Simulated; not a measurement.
**Single-point calculation of K$_{2}$LiScCl$_{6}$**

The run: single-point calculation of K$_{2}$LiScCl$_{6}$ (10 atoms in the cell). Method and program: DFT LDA, scalar-relativistic, plane waves, PAW, no spin polarisation.

The structure derives from a Materials Project entry. Figures and captions count atoms from 1; the log counts them from 0 in places.

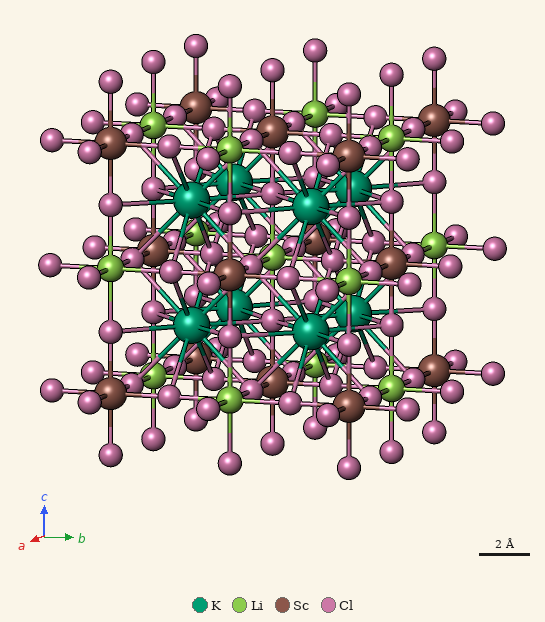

**Figure 1.** The structure as given in the input (ball-and-stick view of the cell 4 times as large as that of the calculation, set on its symmetry axes, seen slightly off an axis; bonded neighbours outside the cell are drawn too). An atom can appear more than once, as a periodic image.

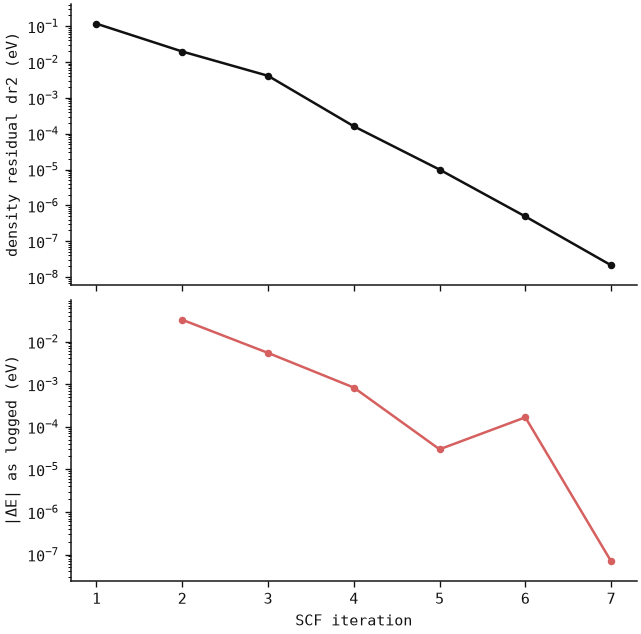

**Figure 2.** Convergence of the self-consistent field: density residual dr2 and size of the energy change against the SCF iteration. The residual falls at every step.

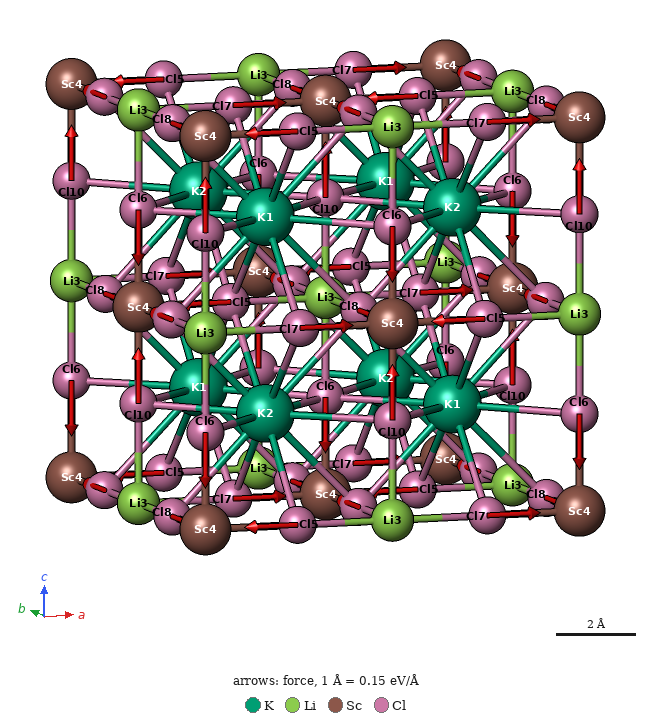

**Figure 3.** Forces on the atoms as red arrows (ball-and-stick view of the cell 4 times as large as that of the calculation, set on its symmetry axes, seen slightly off an axis; atoms are numbered from 1 in the order of the input). The largest act on all 6 Cl atoms (0.22 eV/Å). The geometry is not a stationary point of this energy.

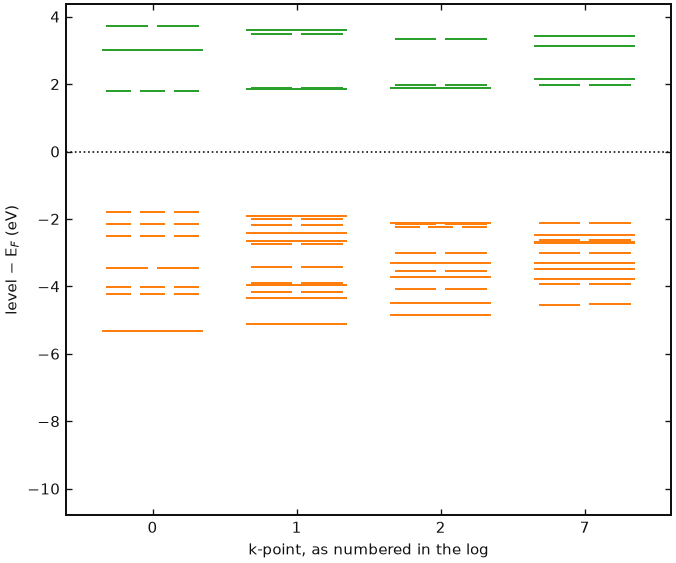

**Figure 4.** Kohn–Sham levels near the Fermi level (dotted) at the few k-points that the log prints; levels within 0.02 eV of each other stand side by side. Among these points the highest filled and lowest empty levels are 3.59 eV apart, which is the gap on the mesh.

The input that produced these results follows, with the program's output.

### Input file
```yaml
crystal:
  lattice:
    - [0.0, 5.062998, 5.062998]
    - [5.062998, 0.0, 5.062998]
    - [5.062998, 5.062998, 0.0]
  atoms:
    - { symbol: K, position: [0.75, 0.75, 0.75] }
    - { symbol: K, position: [0.25, 0.25, 0.25] }
    - { symbol: Li, position: [0.5, 0.5, 0.5] }
    - { symbol: Sc, position: [0.0, 0.0, 0.0] }
    - { symbol: Cl, position: [0.753733, 0.246267, 0.246267] }
    - { symbol: Cl, position: [0.246267, 0.246267, 0.753733] }
    - { symbol: Cl, position: [0.246267, 0.753733, 0.753733] }
    - { symbol: Cl, position: [0.246267, 0.753733, 0.246267] }
    - { symbol: Cl, position: [0.753733, 0.246267, 0.753733] }
    - { symbol: Cl, position: [0.753733, 0.753733, 0.246267] }
basis:
  ecutwfc: 420
  fft_grid_basis: typed
kpoints:
  mp_grid: { grid: [4, 4, 4] }
hamiltonian:
  xc: lda
  pseudopotentials: { kind: paw }
scf:
  occupations: { method: gaussian, width: 0.05 }
output:
  forces: true
  stress: true
  eigenvalues: true
  bader: true
  write_density: true
  volumetric_format: npy
```

Launched with:
```bash
dft run input.yaml --threads 2 --pin off --max-ram 4096MiB --backend cpu --events-out ev --progress --plain --runs-dir out
```

### Output
```
Engine: dft, x86_64-unknown-linux-gnu
Pseudopotentials: kind: paw
Pseudopotential: K, paw, valence charge 9, recommended cutoff 420 eV (normal), K.paw
Pseudopotential: Li, paw, valence charge 3, recommended cutoff 420 eV (normal), Li.paw
Pseudopotential: Sc, paw, valence charge 11, recommended cutoff 420 eV (normal), Sc.paw
Pseudopotential: Cl, paw, valence charge 7, recommended cutoff 420 eV (normal), Cl.paw
Functional definition: SPW92
  exchange = slater_x
  correlation = pw_c
Crystal: 10 atoms, lattice volume = 259.569 Å³
Basis set: ecut = 420 eV, 5029 PW (Γ)
Bands: 47, of which v1, the nominal top of the filled ones, is band 37 counted from 1 (36 counted from 0)
Symmetry: 48 space group operations
Space group: Fm-3m (ITA 225), of the structure as read, at distance tolerance 6.4e-5 Å
k-points: 8 of 64
Non-local potential: K, projectors of the file, l = 0: 3, l = 1: 2, l = 2: 2
Non-local potential: Li, projectors of the file, l = 0: 3, l = 1: 2, l = 2: 1
Non-local potential: Sc, projectors of the file, l = 0: 3, l = 1: 2, l = 2: 3, l = 3: 1
Non-local potential: Cl, projectors of the file, l = 0: 2, l = 1: 2, l = 2: 2
PAW form: soft (Blöchl's): semilocal exchange-correlation on the pseudo side does not see the compensation charge
PAW frozen core: K, regenerated for the run's functional, and the local potential with it (the file was generated under x = pbe(κ = 0.804, μ = 0.2195149727645171), c = pbe(β = 0.06672455060314922))
PAW frozen core: Sc, regenerated for the run's functional, and the local potential with it (the file was generated under x = pbe(κ = 0.804, μ = 0.2195149727645171), c = pbe(β = 0.06672455060314922))
PAW frozen core: Cl, regenerated for the run's functional, and the local potential with it (the file was generated under x = pbe(κ = 0.804, μ = 0.2195149727645171), c = pbe(β = 0.06672455060314922))
PAW one-centre angular grid: K, 110 points (default); XC on 64 Gauss nodes
PAW one-centre angular grid: Li, 110 points (default); XC on 64 Gauss nodes
PAW one-centre angular grid: Sc, 590 points (default); XC on 64 Gauss nodes
PAW one-centre angular grid: Cl, 110 points (default); XC on 64 Gauss nodes
Initial density: superposition of atomic densities (neutral atoms: chi_scale 0, normalization atom), corrected by the library's trained network
Initial wavefunctions: pseudopotential atomic-orbital guess
Functional: x = slater, c = lda
SCF iter   1: F=—  HF=-11567.779679 eV  |F-HF|=—  |Δ(HF+E_count)|=         —  Δρ=6.48e-3  dr2=1.17e-1  ethr=1.77e-3  ⟨swp⟩=8.1  Hψ=1779  notcnv=0  defer=3
preconditioner: auto → Resta (q_TF=auto, 2.213 Å⁻¹)  ε∞=3.5  [insulator: Δε(μ)=3.430 eV  Ē_g=11.394 eV  σ=0.050 eV  W_gap=1.00  n_scr=58 (ndim 8)  ℏωp=17.9 eV  f_vac=0.034  D(μ)=0.00/eV (n_scr^D=0)  ε∞_Penn≈3.5]
SCF iter   2: F=—  HF=-11567.747262 eV  |F-HF|=—  |Δ(HF+E_count)|=   3.24e-2  Δρ=3.23e-3  dr2=1.96e-2  ethr=1.59e-4  ⟨swp⟩=2.1  Hψ=623  notcnv=0  defer=21
SCF iter   3: F=—  HF=-11567.741858 eV  |F-HF|=—  |Δ(HF+E_count)|=   5.40e-3  Δρ=1.17e-3  dr2=4.12e-3  ethr=2.65e-5  ⟨swp⟩=2.0  Hψ=673  notcnv=0  defer=3
automatic band count: iteration 3 solves 44 bands in place of 47: the levels show a gap, and the empty bands left out lie too high to hold charge; the band table lists the bands solved (type scf.n_extra_bands for more)
SCF iter   4: F=—  HF=-11567.741028 eV  |F-HF|=—  |Δ(HF+E_count)|=   8.30e-4  Δρ=2.44e-4  dr2=1.61e-4  ethr=5.56e-6  ⟨swp⟩=2.2  Hψ=491  notcnv=0  defer=3
SCF iter   5: F=—  HF=-11567.741058 eV  |F-HF|=—  |Δ(HF+E_count)|=   2.95e-5  Δρ=5.56e-5  dr2=9.94e-6  ethr=2.17e-7  ⟨swp⟩=2.1  Hψ=365  notcnv=0  defer=3
SCF iter   6: F=—  HF=-11567.740892 eV  |F-HF|=—  |Δ(HF+E_count)|=   1.66e-4  Δρ=9.34e-6  dr2=4.90e-7  ethr=1.34e-8  ⟨swp⟩=2.4  Hψ=635  notcnv=0  defer=3
SCF iter   7: F=-11567.740891 eV  HF=-11567.740891 eV  |F-HF|=6.67e-9  |Δ(HF+E_count)|=   6.91e-8  Δρ=2.23e-6  dr2=2.13e-8  ethr=1.35e-10  ⟨swp⟩=9.2  Hψ=1412  notcnv=0
SCF 1 converged in 7 iterations: F = -11567.740891 eV  dr2 = 2.13e-8
  greatest PAW one-centre occupation: 1.000 electrons in one spin orbital (limit 2), on the Li atom at site 2 (counted from 0), in its partial waves of l = 0
SCF converged after 7 iterations
Free energy (F): -11567.740891 eV
Harris-Foulkes:  -11567.740891 eV  (|F-HF|=6.67e-9)
Internal energy: -11567.740891 eV  (E = F + TS)
E sigma→0 (E₀):  -11567.740891 eV
Fermi energy:    3.490907 eV
--- Per-component energies (eV) ---
  E_band       = -669.910871
  E_kinetic    = 1752.538384
  E_local      = -3956.312670  (includes V_loc(G=0)·N_el)
  E_nonlocal   = 260.560441
  E_hartree    = 1323.430836
  E_xc         = -1014.813673
  E_vxc        = -1197.701576  (∫ρ·V_xc dr)
  E_paw        = -6163.348270  (= ΣΔE_a)
  E_vpaw       = -175.857387  (= ΣTr[D̂ρ^β])
  E_aug_tail   = 0.000614  (compensation charges beyond the density's cutoff)
  E_ewald      = -3771.759427
  E_core_change = 1.962873  (= ΣΔE_core)
  E_smearing   = -0.000000  (= −TS)
  E_closure    = -0.000000  (closes the sum)
  Σ components = -11567.740891   (vs F -11567.740891, Δ=0.00e0)
--- Forces (eV/Å), atoms counted from 1 ---
  atom   1  K      0.00000000     0.00000000    -0.00000000
  atom   2  K      0.00000000     0.00000000    -0.00000000
  atom   3  Li     0.00000000    -0.00000000     0.00000000
  atom   4  Sc    -0.00000000     0.00000000    -0.00000000
  atom   5  Cl    -0.21856364     0.00000000     0.00000000
  atom   6  Cl    -0.00000000     0.00000000    -0.21856364
  atom   7  Cl     0.21856364     0.00000000    -0.00000000
  atom   8  Cl     0.00000000    -0.21856364    -0.00000000
  atom   9  Cl    -0.00000000     0.21856364     0.00000000
  atom  10  Cl     0.00000000     0.00000000     0.21856364
  max |Σ_I F_I| component: 5.78e-18 eV/Å
--- Stress (GPa, compression-positive) ---
       -3.414877       0.000000      -0.000000
        0.000000      -3.414877       0.000000
        0.000000      -0.000000      -3.414877
  P = ⅓ Tr σ = -3.4149 GPa (-34.149 kbar)
--- Band table (eV; the first three rows and the last of 8) ---
  k-point 0: bands = ["-46.1959", "-41.2667", "-26.0112", "-26.0095", "-25.0917", "-25.0917", "-25.0917", "-11.6717", "-11.1184", "-11.1184", "-11.1184", "-11.0129", "-11.0129", "-9.6961", "-9.6961", "-9.6961", "-9.6779", "-9.6779", "-9.6779", "-1.8303", "-0.7247", "-0.7247", "-0.7247", "-0.5384", "-0.5384", "-0.5384", "0.0516", "0.0516", "0.9810", "0.9810", "0.9810", "1.3323", "1.3323", "1.3323", "1.6966", "1.6966", "1.6966", "5.2852", "5.2852", "5.2852", "6.5081", "7.2130", "7.2130", "7.9160"]
  k-point 1: bands = ["-46.1959", "-41.2667", "-26.0109", "-26.0097", "-25.0917", "-25.0917", "-25.0917", "-11.6157", "-11.2101", "-11.1190", "-11.1190", "-11.0212", "-11.0212", "-9.6875", "-9.6875", "-9.6741", "-9.6741", "-9.6715", "-9.6634", "-1.6275", "-0.8384", "-0.6613", "-0.6613", "-0.4713", "-0.3954", "-0.3954", "0.0701", "0.0701", "0.7588", "0.7588", "0.8456", "1.0720", "1.3067", "1.3067", "1.5044", "1.5044", "1.5831", "5.3356", "5.3889", "5.3889", "6.9793", "6.9793", "7.0896", "8.2835"]
  k-point 2: bands = ["-46.1959", "-41.2667", "-26.0103", "-26.0103", "-25.0917", "-25.0917", "-25.0917", "-11.5160", "-11.3436", "-11.1192", "-11.1192", "-11.0297", "-11.0297", "-9.6756", "-9.6756", "-9.6735", "-9.6735", "-9.6494", "-9.6481", "-1.3540", "-0.9894", "-0.5980", "-0.5980", "-0.2167", "-0.0612", "-0.0612", "-0.0369", "-0.0369", "0.1741", "0.4847", "0.4847", "1.2582", "1.2600", "1.2600", "1.3348", "1.3348", "1.3746", "5.3662", "5.4756", "5.4756", "6.8234", "6.8234", "8.1542", "8.1946"]
  k-point 7: bands = ["-46.1959", "-41.2667", "-26.0103", "-26.0103", "-25.0917", "-25.0917", "-25.0917", "-11.4684", "-11.3399", "-11.1473", "-11.1473", "-11.0704", "-11.0185", "-9.6723", "-9.6720", "-9.6639", "-9.6639", "-9.6431", "-9.6410", "-1.0540", "-1.0355", "-0.4391", "-0.4391", "-0.2975", "-0.2975", "-0.2744", "0.0090", "0.1860", "0.4936", "0.4936", "0.7733", "0.8030", "0.8799", "0.8799", "1.0037", "1.3722", "1.3722", "5.4784", "5.4784", "5.6550", "6.6101", "6.9159", "8.9642", "8.9642"]
--- Bader charges: 10 sites ---
  site symbol  charge [e]  shift [e]
     0      K      0.8794     0.0000
     1      K      0.8794     0.0000
     2     Li      0.9002     0.0006
     3     Sc      1.8859     0.0006
     4     Cl     -0.7575     0.0000
     5     Cl     -0.7575     0.0000
     6     Cl     -0.7575     0.0000
     7     Cl     -0.7575     0.0000
     8     Cl     -0.7575     0.0000
     9     Cl     -0.7575     0.0000
  estimated error of the sums over rays = 4.8e-4 e
```

### Key numbers

- outcome: converged
- space group (tolerance 0.01 Å): Fm-3m (225)
- electrons treated: 74
- free energy: −11567.7409 eV
- Fermi energy: 3.491 eV
- gap on the k-point mesh: 3.59 eV
- pressure: −3.41 GPa
- largest force (length of the vector): 0.219 eV/Å
- hardware: 2 threads of Intel Xeon @ 2.50GHz (Skylake/Cascade Lake), 189 GiB of memory available, shared host
- wall time: 64 s (CPU time 2.1 min)
- peak memory: 0.55 GiB
